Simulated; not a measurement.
# TaC(111): where in the zone the states lie

A slab of TaC (space group Fm3̄m) with (111) faces that both end in C, which leaves the slab with another make-up than the crystal, 11 atomic planes thick (a = 3.144 Å in the plane). Each panel shows, at one energy, how strongly the states near the surface fill the zone, whose edge is drawn. Calculated with the PBEsol functional (a plane-wave cutoff of 420 eV and 12 × 12 × 1 k-points). Energies count from the Fermi level.

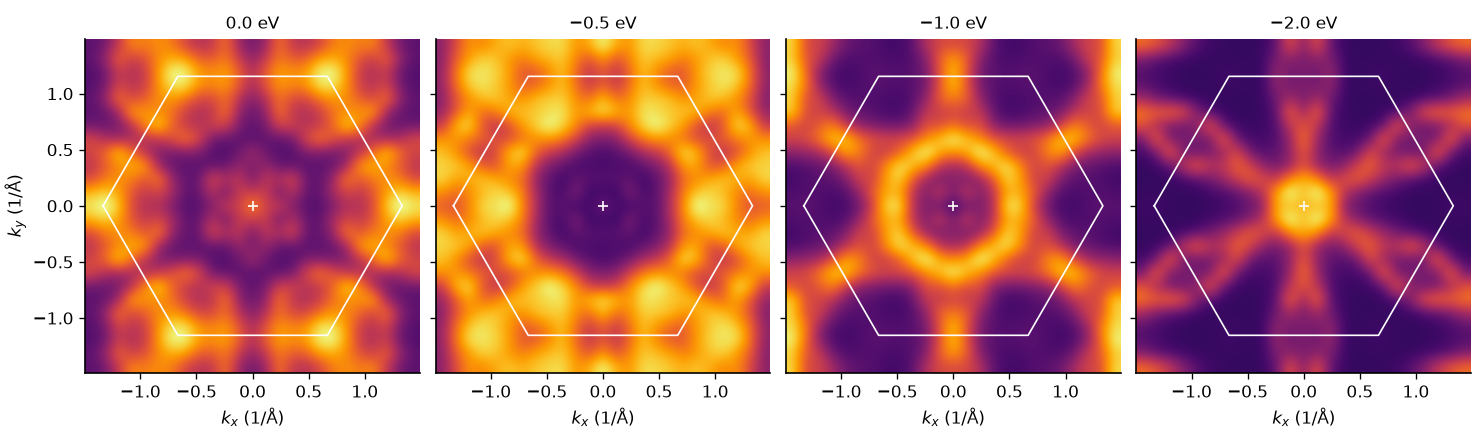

The weight is largest at a corner of the zone for 0.0 eV, 0.8 1/Å from Γ for −0.5 eV, 0.5 1/Å from Γ for −1.0 eV and 0.2 1/Å from Γ for −2.0 eV.

The maps come from a grid 0.12 1/Å apart, with levels 300 meV wide and colours smoothed between the points, so contours are blurred, and faint weight can be the tail of states at nearby energies. In so thin a slab bulk bands come out as separate lines too, which shift with the thickness. Bright means much weight, and each panel has its own colour scale. Spin–orbit coupling is left out; with Ta it would split and shift some states.

Run times and hardware (PBEsol, Ta5C6, 11 atoms, k-mesh 12×12×1, cutoff 420 eV), all on 4 threads of Arm Neoverse N1, shared host:

| run | wall time |
| --- | --- |
| SCF, states at listed k-points, fields at the nuclei and DOS | 49 s |
| SCF and states at listed k-points | 2.4 min |
